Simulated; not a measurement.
**Ti$_{16}$Se: geometry relaxation (part 1 of 3)**

The run: geometry relaxation of Ti$_{16}$Se (slab, 17 atoms in the cell). Method and program: DFT PBE, scalar-relativistic, plane waves, PAW, spin-polarised.

The structure derives from an entry of the Crystallography Open Database. The input holds or restrains some coordinates. Forces given for the steps count only the free coordinates. It belongs to a series of runs on one base structure; here: Se at a top Ti site, atoms relaxed. Figures and captions count atoms from 1; the log counts them from 0 in places.

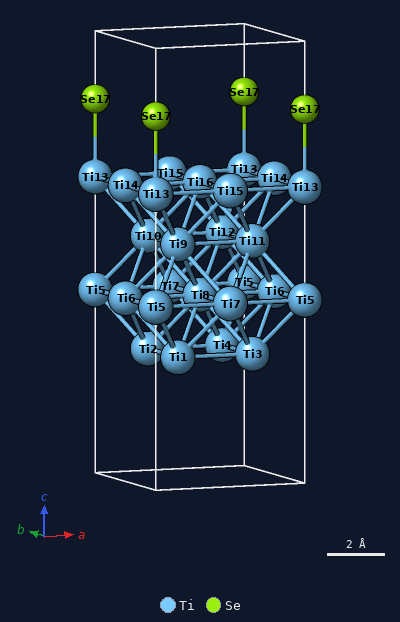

**Figure 1.** The input geometry (ball-and-stick view of the cell of the calculation, with the vacuum cut short, seen slightly off an axis; atoms are numbered from 1 in the order of the input). An atom can appear more than once, as a periodic image. Near neighbours in the periodic cell (some may lie outside the picture): Ti has 8 Ti at 2.87 Å; Ti has 12 Ti at 2.87 Å; Ti has 1 Se at 2.80 Å and 8 Ti at 2.87 Å; Se has 1 Ti at 2.80 Å.

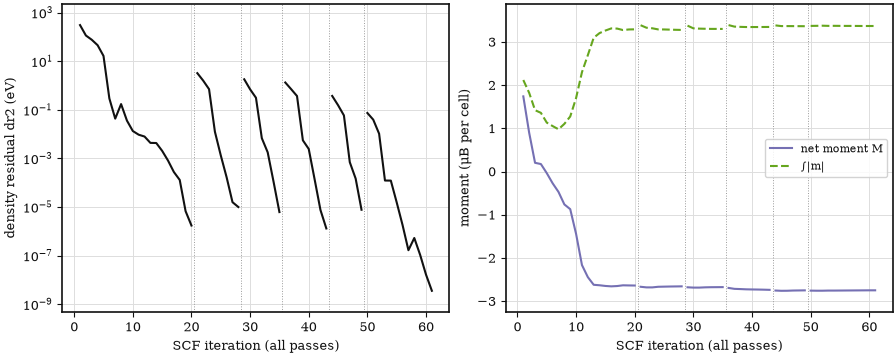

**Figure 2.** Convergence of the self-consistent field: density residual dr2 and magnetic moment against the SCF iteration. The dotted lines part the SCF passes of the relaxation: geometry steps, rejected trials and re-solves on a re-selected basis. The 6 passes take 6 to 20 iterations each, 61 in all. The net moment goes from 1.7 to −2.7 μB per cell.

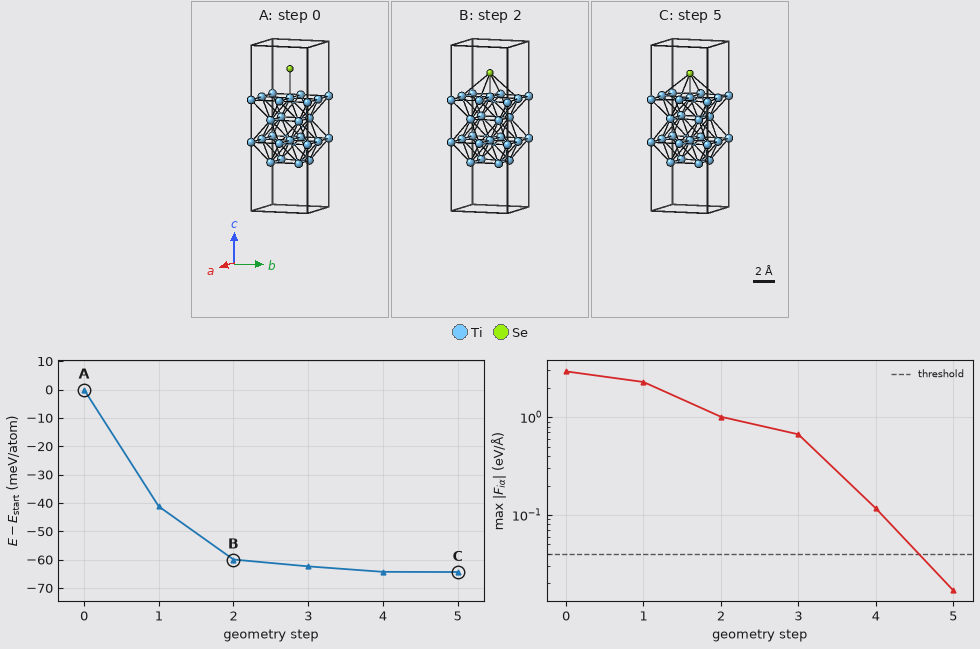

**Figure 3.** Frames of the restrained relaxation (ball-and-stick view of the cell of the calculation, with the vacuum cut short (origin shifted), seen slightly off an axis) above the curves, on which the letters mark them (the first geometry is step 0 here and step 1 in the log).

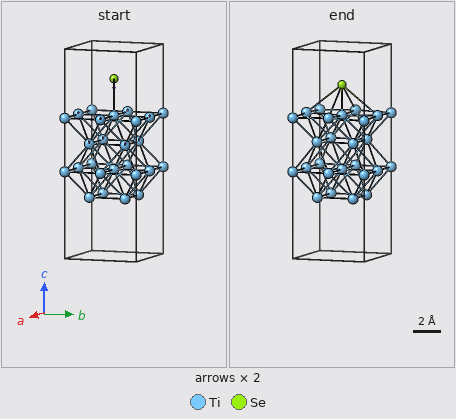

**Figure 4.** Before (left) and after (right) the restrained relaxation, at one scale (ball-and-stick view of the cell of the calculation, with the vacuum cut short (origin shifted), seen slightly off an axis). The pink arrows give the displacements, magnified 2 times. Se17 moves most: 0.45 Å. By element the largest moves are Se 0.45 Å, Ti 0.14 Å. The cell doesn't change. Distances before and after: Ti13–Se17 2.800 → 2.329 Å, Ti14–Se17 4.010 → 3.630 Å, Ti5–Ti10 2.871 → 2.989 Å, Ti6–Ti10 2.871 → 2.974 Å. The energy falls by 64.3 meV per atom in 5 geometry steps. Largest force component: 2.9 eV/Å at the start, 0.017 eV/Å at the end. (Atoms are counted from 1 in the order of the input.)

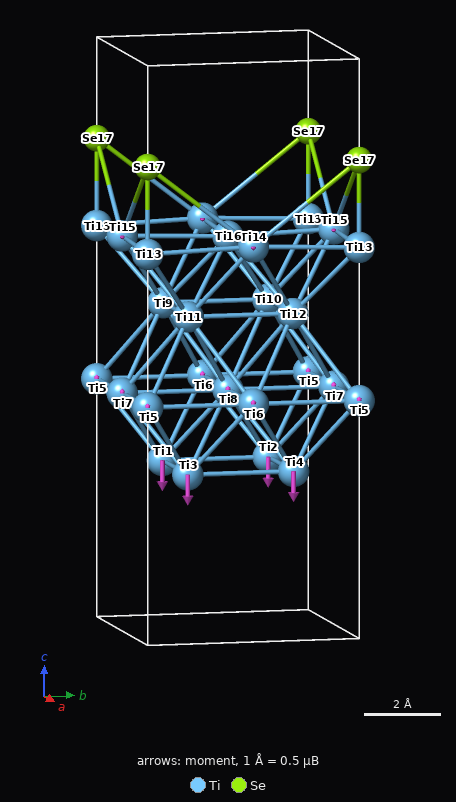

**Figure 5.** Magnetic moments of the sites as pink arrows (ball-and-stick view of the cell of the calculation, with the vacuum cut short, seen slightly off an axis; atoms are numbered from 1 in the order of the input); small moments hardly show. The run is collinear, so the axis drawn is arbitrary. Site moments: Ti1, Ti2, Ti3, Ti4 (−0.41 μB); Ti5, Ti6, Ti7 (0.06 μB); Ti8 (0.05 μB). They are counted near the atoms and needn't add up to the moment of the cell.

The input and output of the run follow.

**The input**
```yaml
crystal:
  lattice:
    - [5.74170706, 0.0, 0.0]
    - [0.0, 5.74170706, 0.0]
    - [0.0, 0.0, 26.89000018]
  atoms:
    - { symbol: Ti, position: [0.25, 0.25, 0.3346969111] }
    - { symbol: Ti, position: [0.25, 0.75, 0.3346969111] }
    - { symbol: Ti, position: [0.75, 0.25, 0.3346969111] }
    - { symbol: Ti, position: [0.75, 0.75, 0.3346969111] }
    - { symbol: Ti, position: [0.0, 0.0, 0.4101896581] }
    - { symbol: Ti, position: [0.0, 0.5, 0.4101896581] }
    - { symbol: Ti, position: [0.5, 0.0, 0.4101896581] }
    - { symbol: Ti, position: [0.5, 0.5, 0.4101896581] }
    - { symbol: Ti, position: [0.25, 0.25, 0.485682414] }
    - { symbol: Ti, position: [0.25, 0.75, 0.485682414] }
    - { symbol: Ti, position: [0.75, 0.25, 0.485682414] }
    - { symbol: Ti, position: [0.75, 0.75, 0.485682414] }
    - { symbol: Ti, position: [0.0, 0.0, 0.561175161] }
    - { symbol: Ti, position: [0.0, 0.5, 0.561175161] }
    - { symbol: Ti, position: [0.5, 0.0, 0.561175161] }
    - { symbol: Ti, position: [0.5, 0.5, 0.561175161] }
    - { symbol: Se, position: [0.0, 0.0, 0.6653030889], spin: 2.0 }
basis:
  ecutwfc: 420.0
  fft_grid_basis: typed
kpoints:
  mp_grid: { grid: [5, 5, 1] }
hamiltonian:
  xc: pbe
  pseudopotentials: { kind: paw }
scf:
  occupations: { method: gaussian, width: 0.1 }
output:
  forces: true
  eigenvalues: true
  populations: true
efield:
  axis: 3
  dipole_correction: true
  ramp_width: 0.04
magnetization:
  spin_polarized: true
relax:
  adjacent_minimum: "off"
  f_tol: 0.04
  max_steps: 40
  constraints: [{ sites: [0, 1, 2, 3, 4, 5, 6, 7] }]
```

Launch command:
```bash
dft run input.yaml --threads 4 --pin off --max-ram 8847MiB --backend cpu --events-out ev --progress --plain --runs-dir out
```

**Output**
```
Engine: dft, aarch64-unknown-linux-gnu
Pseudopotentials: kind: paw
Pseudopotential: Ti, paw, valence charge 12, recommended cutoff 420 eV (normal), Ti.paw
Pseudopotential: Se, paw, valence charge 16, recommended cutoff 420 eV (normal), Se.paw
Functional definition: PBE
  parameter kappa = 0.804
  parameter beta = 0.06672455060314922
  exchange = pbe_x(kappa = kappa, mu = beta*pi^2/3)
  correlation = pbe_c(beta = beta)
Crystal: 17 atoms, lattice volume = 886.488 Å³
Basis set: ecut = 420 eV, 17413 PW (Γ), exchange–correlation on 80×80×360 points (8 copies of the dense FFT grid, shifted against one another)
Bands: 126, of which v1, the nominal top of the filled ones, is band 104 counted from 1 (103 counted from 0)
Symmetry: 8 space group operations
k-points: 6 of 25
Non-local potential: Ti, projectors of the file, l = 0: 3, l = 1: 2, l = 2: 3, l = 3: 1
Non-local potential: Se, projectors of the file, l = 0: 2, l = 1: 2, l = 2: 3, l = 3: 1
PAW form: soft (Blöchl's): semilocal exchange-correlation on the pseudo side does not see the compensation charge
PAW one-centre angular grid: Ti, 590 points (default); XC on 64 Gauss nodes
PAW one-centre angular grid: Se, 590 points (default); XC on 64 Gauss nodes
Initial density: superposition of atomic densities (neutral atoms: chi_scale 0, normalization atom)
Starting moments: Σ|m| = 2 μB on 1 of 17 sites
Initial wavefunctions: pseudopotential atomic-orbital guess
Functional: x = pbe(κ = 0.804, μ = 0.2195149727645171), c = pbe(β = 0.06672455060314922)
SCF iter   1: F=—  HF=-45473.553977 eV  |F-HF|=—  |Δ(HF+E_count)|=         —  Δρ=2.85e-2 (↑2.85e-2 ↓2.83e-2)  dr2=3.06e2  dr2_m=3.70e-2  M=1.739 μB ∫|m|=2.118 μB  β_m=1.00  ethr=3.10e-3  p=-0.000 e·Å  D=-1.31e-7 V/Å  ΔV_dip=0.00 eV  dr2_dipole=5.38e-1  V_vac-E_F(+/−)=8.18/8.18 eV  ⟨swp⟩=9.0  Hψ=7311  notcnv=0
Mixer restart at iter 1: flushing history
efield: sawtooth ramp at fractional position 0.9800 (placed from the atoms, in the widest stretch of the axis that holds none; the zero of the levels goes with the place), width 0.0400; the density the first Hamiltonian is built on has a dipole p = -0.000 e·Å; the dipole correction subtracts the counter field D = -1.31e-7 V/Å, which shifts the + side's vacuum level by +0.00 eV against the − side's; the planar-averaged density in the ramp window peaks in size at 1.4e-6 e/Å³
preconditioner: auto → LDOS  [metal: Δε(μ)=0.013 eV  Ē_g=3.054 eV  σ=0.100 eV  W_gap=0.08  n_scr=130 (ndim 8)  ℏωp=10.4 eV  f_vac=0.571  D(μ)=27.19/eV (n_scr^D=176)]
spin=Collinear: LDOS preconditioning applied to the charge; magnetization (m = ρ↑ − ρ↓) channel mixes plain (no charge-response kernel on spin).
SCF iter   2: F=—  HF=-45461.238727 eV  |F-HF|=—  |Δ(HF+E_count)|=    1.23e1  Δρ=1.83e-2 (↑1.83e-2 ↓1.72e-2)  dr2=1.14e2  dr2_m=3.73e-2  M=0.896 μB ∫|m|=1.820 μB  β_m=0.49  ethr=3.10e-3  p=-0.308 e·Å  D=-6.29e-2 V/Å  ΔV_dip=1.69 eV  dr2_dipole=2.83e-1  V_vac-E_F(+/−)=6.99/5.30 eV  ⟨swp⟩=4.6  Hψ=2816  notcnv=0  defer=114
density mixer auto → msr1: a metal under ldos (density of states about μ 2.77 of a free-electron gas's, 130 screened modes)
SCF iter   3: F=—  HF=-45459.259350 eV  |F-HF|=—  |Δ(HF+E_count)|=    1.98e0  Δρ=1.01e-2 (↑9.38e-3 ↓1.01e-2)  dr2=7.62e1  dr2_m=4.90e-2  M=0.202 μB ∫|m|=1.420 μB  β_m=0.54  ethr=3.10e-3  p=-0.781 e·Å  D=-1.59e-1 V/Å  ΔV_dip=4.29 eV  dr2_dipole=3.24e1  V_vac-E_F(+/−)=5.62/1.34 eV  ⟨swp⟩=7.9  Hψ=4712  notcnv=0  defer=115
SCF iter   4: F=—  HF=-45457.862822 eV  |F-HF|=—  |Δ(HF+E_count)|=    1.40e0  Δρ=7.94e-3 (↑7.51e-3 ↓7.94e-3)  dr2=4.54e1  dr2_m=3.66e-2  M=0.173 μB ∫|m|=1.358 μB  β_m=0.77  ethr=3.10e-3  p=-0.585 e·Å  D=-1.19e-1 V/Å  ΔV_dip=3.21 eV  dr2_dipole=2.00e1  V_vac-E_F(+/−)=5.68/2.46 eV  ⟨swp⟩=3.8  Hψ=2293  notcnv=0  defer=105
SCF iter   5: F=—  HF=-45457.417151 eV  |F-HF|=—  |Δ(HF+E_count)|=   4.46e-1  Δρ=4.72e-3 (↑4.30e-3 ↓4.72e-3)  dr2=1.65e1  dr2_m=1.38e-2  M=-0.037 μB ∫|m|=1.132 μB  β_m=0.61  ethr=3.10e-3  p=-0.525 e·Å  D=-1.07e-1 V/Å  ΔV_dip=2.88 eV  dr2_dipole=6.93e0  V_vac-E_F(+/−)=5.67/2.79 eV  ⟨swp⟩=3.8  Hψ=2315  notcnv=0  defer=107
SCF iter   6: F=—  HF=-45456.996626 eV  |F-HF|=—  |Δ(HF+E_count)|=   4.21e-1  Δρ=1.73e-3 (↑1.73e-3 ↓1.70e-3)  dr2=2.93e-1  dr2_m=7.73e-3  M=-0.272 μB ∫|m|=1.052 μB  β_m=0.75  ethr=3.10e-3  p=-0.370 e·Å  D=-7.55e-2 V/Å  ΔV_dip=2.03 eV  dr2_dipole=1.78e-2  V_vac-E_F(+/−)=5.67/3.65 eV  ⟨swp⟩=3.3  Hψ=2066  notcnv=0  defer=104
SCF iter   7: F=—  HF=-45457.014665 eV  |F-HF|=—  |Δ(HF+E_count)|=         —  Δρ=1.26e-3 (↑1.22e-3 ↓1.26e-3)  dr2=4.33e-2  dr2_m=9.10e-3  M=-0.472 μB ∫|m|=0.978 μB  β_m=0.75  ethr=1.41e-4  p=-0.318 e·Å  D=-6.48e-2 V/Å  ΔV_dip=1.74 eV  dr2_dipole=4.60e-3  V_vac-E_F(+/−)=5.58/3.84 eV  ⟨swp⟩=2.8  Hψ=2228  notcnv=0  defer=104
SCF iter   8: F=—  HF=-45457.028313 eV  |F-HF|=—  |Δ(HF+E_count)|=   1.36e-2  Δρ=1.37e-3 (↑1.37e-3 ↓7.38e-4)  dr2=1.72e-1  dr2_m=7.40e-3  M=-0.761 μB ∫|m|=1.103 μB  β_m=0.23  ethr=2.08e-5  p=-0.293 e·Å  D=-5.98e-2 V/Å  ΔV_dip=1.61 eV  dr2_dipole=6.14e-2  V_vac-E_F(+/−)=5.59/3.98 eV  ⟨swp⟩=3.2  Hψ=2135  notcnv=0  defer=104  recentre
SCF iter   9: F=—  HF=-45457.027226 eV  |F-HF|=—  |Δ(HF+E_count)|=   1.09e-3  Δρ=1.31e-3 (↑1.31e-3 ↓1.24e-3)  dr2=3.59e-2  dr2_m=1.10e-2  M=-0.871 μB ∫|m|=1.274 μB  β_m=0.23  ethr=2.08e-5  p=-0.300 e·Å  D=-6.13e-2 V/Å  ΔV_dip=1.65 eV  dr2_dipole=6.85e-3  V_vac-E_F(+/−)=5.58/3.93 eV  ⟨swp⟩=2.0  Hψ=1954  notcnv=0  defer=104
SCF iter  10: F=—  HF=-45457.056403 eV  |F-HF|=—  |Δ(HF+E_count)|=   2.92e-2  Δρ=1.42e-3 (↑1.40e-3 ↓1.42e-3)  dr2=1.34e-2  dr2_m=1.57e-2  M=-1.444 μB ∫|m|=1.702 μB  β_m=0.70  ethr=1.72e-5  p=-0.295 e·Å  D=-6.03e-2 V/Å  ΔV_dip=1.62 eV  dr2_dipole=3.31e-3  V_vac-E_F(+/−)=5.60/3.98 eV  ⟨swp⟩=3.1  Hψ=2096  notcnv=0  defer=104
SCF iter  11: F=-45457.116935 eV  HF=-45457.116064 eV  |F-HF|=8.71e-4  |Δ(HF+E_count)|=   5.97e-2  Δρ=1.31e-3 (↑1.31e-3 ↓9.57e-4)  dr2=9.45e-3  dr2_m=9.69e-3  M=-2.164 μB ∫|m|=2.299 μB  β_m=0.91  ethr=6.46e-6  p=-0.277 e·Å  D=-5.65e-2 V/Å  ΔV_dip=1.52 eV  dr2_dipole=5.64e-4  V_vac-E_F(+/−)=5.61/4.09 eV  ⟨swp⟩=4.2  Hψ=3424  notcnv=0  defer=104
SCF iter  12: F=-45457.129007 eV  HF=-45457.135149 eV  |F-HF|=6.14e-3  |Δ(HF+E_count)|=   1.91e-2  Δρ=6.79e-4 (↑6.75e-4 ↓6.79e-4)  dr2=7.94e-3  dr2_m=3.33e-3  M=-2.443 μB ∫|m|=2.692 μB  β_m=0.95  ethr=4.54e-6  p=-0.276 e·Å  D=-5.64e-2 V/Å  ΔV_dip=1.52 eV  dr2_dipole=1.74e-3  V_vac-E_F(+/−)=5.63/4.11 eV  ⟨swp⟩=3.4  Hψ=3031  notcnv=0  defer=104
SCF iter  13: F=-45457.135309 eV  HF=-45457.141509 eV  |F-HF|=6.20e-3  |Δ(HF+E_count)|=         —  Δρ=3.66e-4 (↑3.66e-4 ↓3.16e-4)  dr2=4.35e-3  dr2_m=8.20e-4  M=-2.621 μB ∫|m|=3.096 μB  β_m=0.95  ethr=3.82e-6  p=-0.269 e·Å  D=-5.50e-2 V/Å  ΔV_dip=1.48 eV  dr2_dipole=2.43e-3  V_vac-E_F(+/−)=5.59/4.11 eV  ⟨swp⟩=3.1  Hψ=2825  notcnv=0  defer=104
SCF iter  14: F=—  HF=-45457.141670 eV  |F-HF|=—  |Δ(HF+E_count)|=   1.60e-4  Δρ=2.01e-4 (↑2.01e-4 ↓1.33e-4)  dr2=4.30e-3  dr2_m=1.35e-4  M=-2.632 μB ∫|m|=3.204 μB  β_m=0.98  ethr=2.09e-6  p=-0.280 e·Å  D=-5.72e-2 V/Å  ΔV_dip=1.54 eV  dr2_dipole=9.93e-4  V_vac-E_F(+/−)=5.62/4.08 eV  ⟨swp⟩=2.7  Hψ=2017  notcnv=0  defer=104
SCF iter  15: F=—  HF=-45457.141809 eV  |F-HF|=—  |Δ(HF+E_count)|=   1.40e-4  Δρ=1.07e-4 (↑1.07e-4 ↓9.35e-5)  dr2=2.05e-3  dr2_m=4.10e-5  M=-2.648 μB ∫|m|=3.263 μB  β_m=0.95  ethr=2.07e-6  p=-0.278 e·Å  D=-5.68e-2 V/Å  ΔV_dip=1.53 eV  dr2_dipole=9.19e-4  V_vac-E_F(+/−)=5.60/4.07 eV  ⟨swp⟩=2.4  Hψ=2157  notcnv=0  defer=104
SCF iter  16: F=—  HF=-45457.141691 eV  |F-HF|=—  |Δ(HF+E_count)|=   1.18e-4  Δρ=1.13e-4 (↑6.07e-5 ↓1.13e-4)  dr2=8.18e-4  dr2_m=4.72e-5  M=-2.657 μB ∫|m|=3.312 μB  β_m=0.84  ethr=9.88e-7  p=-0.282 e·Å  D=-5.77e-2 V/Å  ΔV_dip=1.55 eV  dr2_dipole=2.69e-4  V_vac-E_F(+/−)=5.61/4.06 eV  ⟨swp⟩=2.7  Hψ=2007  notcnv=0  defer=104
SCF iter  17: F=—  HF=-45457.141713 eV  |F-HF|=—  |Δ(HF+E_count)|=   2.12e-5  Δρ=6.60e-5 (↑4.30e-5 ↓6.60e-5)  dr2=2.76e-4  dr2_m=2.11e-5  M=-2.650 μB ∫|m|=3.308 μB  β_m=0.77  ethr=3.93e-7  p=-0.284 e·Å  D=-5.79e-2 V/Å  ΔV_dip=1.56 eV  dr2_dipole=9.20e-5  V_vac-E_F(+/−)=5.61/4.06 eV  ⟨swp⟩=2.0  Hψ=1843  notcnv=0  defer=104
SCF iter  18: F=—  HF=-45457.141739 eV  |F-HF|=—  |Δ(HF+E_count)|=   2.62e-5  Δρ=3.98e-5 (↑3.98e-5 ↓2.69e-5)  dr2=1.30e-4  dr2_m=7.38e-6  M=-2.633 μB ∫|m|=3.274 μB  β_m=0.65  ethr=1.33e-7  p=-0.284 e·Å  D=-5.79e-2 V/Å  ΔV_dip=1.56 eV  dr2_dipole=4.16e-5  V_vac-E_F(+/−)=5.61/4.05 eV  ⟨swp⟩=2.9  Hψ=2022  notcnv=0  defer=104
SCF iter  19: F=—  HF=-45457.141740 eV  |F-HF|=—  |Δ(HF+E_count)|=   9.63e-7  Δρ=1.44e-5 (↑1.44e-5 ↓1.13e-5)  dr2=6.73e-6  dr2_m=1.08e-6  M=-2.636 μB ∫|m|=3.288 μB  β_m=0.82  ethr=6.25e-8  p=-0.284 e·Å  D=-5.81e-2 V/Å  ΔV_dip=1.56 eV  dr2_dipole=1.92e-6  V_vac-E_F(+/−)=5.61/4.05 eV  ⟨swp⟩=2.5  Hψ=1997  notcnv=0  defer=104
SCF iter  20: F=-45457.141740 eV  HF=-45457.141741 eV  |F-HF|=1.13e-6  |Δ(HF+E_count)|=   1.64e-6  Δρ=8.57e-6 (↑8.57e-6 ↓5.52e-6)  dr2=1.73e-6  dr2_m=2.06e-7  M=-2.638 μB ∫|m|=3.291 μB  ethr=3.24e-9  p=-0.285 e·Å  D=-5.81e-2 V/Å  ΔV_dip=1.56 eV  dr2_dipole=8.07e-9  V_vac-E_F(+/−)=5.61/4.05 eV  ⟨swp⟩=17.8  Hψ=7537  notcnv=0
at 1 of the mixer's solves, the last at iteration 10, it left a direction of its history that read negative out of its fit and stepped the other way along it
SCF 1 converged in 20 iterations: F = -45457.141740 eV  dr2 = 1.73e-6
  greatest PAW one-centre occupation: 1.000 electrons in one spin orbital (limit 2), on the Se atom at site 16 (counted from 0), in its partial waves of l = 2
relax step   1: F+E_penalty+E_count = -45457.14174032 eV  Δ(F+E_penalty+E_count) = +0.000e0 eV  max|allowed force component| = 2.926e0 eV/Å  Δτ_max = 0.0000 Å  (20 SCF iters, dr2 threshold 4.00e-5 eV, accepted)
Initial density: handed on by an earlier stage of this run
Starting moments: Σ|m| = 2 μB on 1 of 17 sites; this step starts from the density that it was given
Initial wavefunctions: those handed on with the density
iter 1 solved again at ethr=1.54e-3 eV; its pass at ethr=3.10e-3 eV (dr2=3.21e0 eV) is discarded
```

Time and hardware: a run of the PBE relaxation behind this (17 atoms in its input) took 5.3 min of wall time on 4 threads of Arm Neoverse V2, with a peak memory of 2.8 GiB. The host was shared, so the time is rough. The program was a development build.
